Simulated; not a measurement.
## InAs (F-43m): free strain along [001] against strain, fitted and tested on a withheld row

The database entry behind the starting cell differs from later determinations by our own check (about 0.4 % short), so it need not match the best structure at ambient conditions.

System: InAs (F-43m), 1 As and 1 In in the cell. From the study “InAs (F-43m): modes against uniaxial strain along [110]”.

Method: DFT LDA, scalar-relativistic, plane waves, PAW; PAW set soft_1. Settings shared by all rows: cutoff 420 eV, 12×12×12 k-mesh, Gaussian occupations. The PAW files were made for PBE; the program adapts parts of them to the functional of the run, but their partial waves stay those of PBE, an approximation that was not tested in this session. Only the zone centre was solved, so an instability at another wavevector cannot show here. The k mesh is shifted off Γ, so the gap on the mesh misses a band edge that lies there. The shift also lowers the symmetry that the program can use, which splits degenerate modes slightly; labels are left out.

Stress is positive in compression; energies are extrapolated to zero smearing, and E0 is that at rest; the edges not held and the atoms are relaxed in each cell; all runs use 12×12×12 k points and Gaussian smearing of 0.015 eV.

Computed values, one withheld:

```
strain (%)  free strain along [001] (%)
        -4                        2.144
        -3                        1.614
        -2                        1.096
        -1                            ?
         0                        0.000
         1                       -0.562
         2                       -1.138
         3                       -1.726
         4                       -2.325
```

What free strain along [001] should the row at strain = -1 % hold? Fit a suitable law to the other rows.

**Law.** A free edge answers a strain in proportion at first, so a cubic holds the ratio and its change. In symbols, y = c0 + c1 x + c2 x² + c3 x³, both in %, with free strain along [001] in %.

**Fit.** Least squares on 8 rows gives c0 = 1.5390e-5, c1 = -0.55669, c2 = -0.0057682 and c3 = -1.0654e-4.

```
strain (%)  computed      fit  computed − fit
        -4     2.144   2.1413          0.0027
        -3     1.614   1.6210         -0.0070
        -2     1.096   1.0912          0.0048
         0     0.000   0.0000          0.0000
         1    -0.562  -0.5625          0.0005
         2    -1.138  -1.1373         -0.0007
         3    -1.726  -1.7248         -0.0012
         4    -2.325  -2.3259          0.0009
```

At zero strain the ratio is −c1 = 0.557, the Poisson ratio for this pair of directions.

**Prediction.** At strain = -1 % the law predicts 0.5510 %. The computed value is 0.547 %, 0.0040 below the prediction (0.7 % of it). The row lies between fitted rows, so this is an interpolation. The miss is 1.3 times the rms residual of the fit, 0.0032.

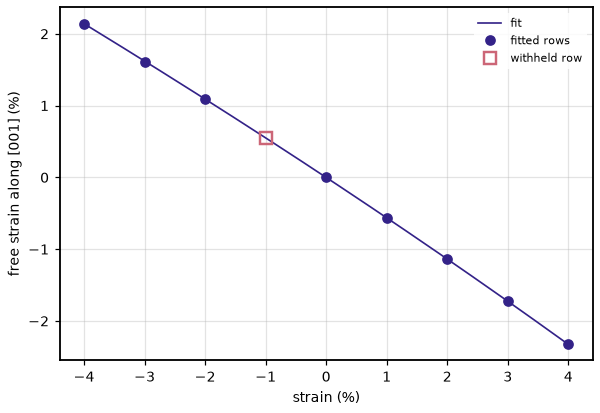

The rows, the fitted law and the withheld row.

Wall times in the study that this comes from, which may hold more runs than are used here (LDA, InAs, 2 atoms, k-mesh 12×12×12, cutoff 420 eV), all on 4 threads of Arm Neoverse V1, shared host:

| run | runs | wall time |
| --- | --- | --- |
| cell relaxation | 10 | 7.9 to 63 s each |
| DFPT phonons | 9 | 40 s to 1.9 min each |

[Logs are printed without paths, hosts, clocks, repeated set-up lines and the standing remarks that a program may print on its own settings, such as how far it seeks lower states.]

[Hosts, paths, dates, database ids (printed as entryN), source tags and the programs' standing remarks are cut or masked in the printed files.]
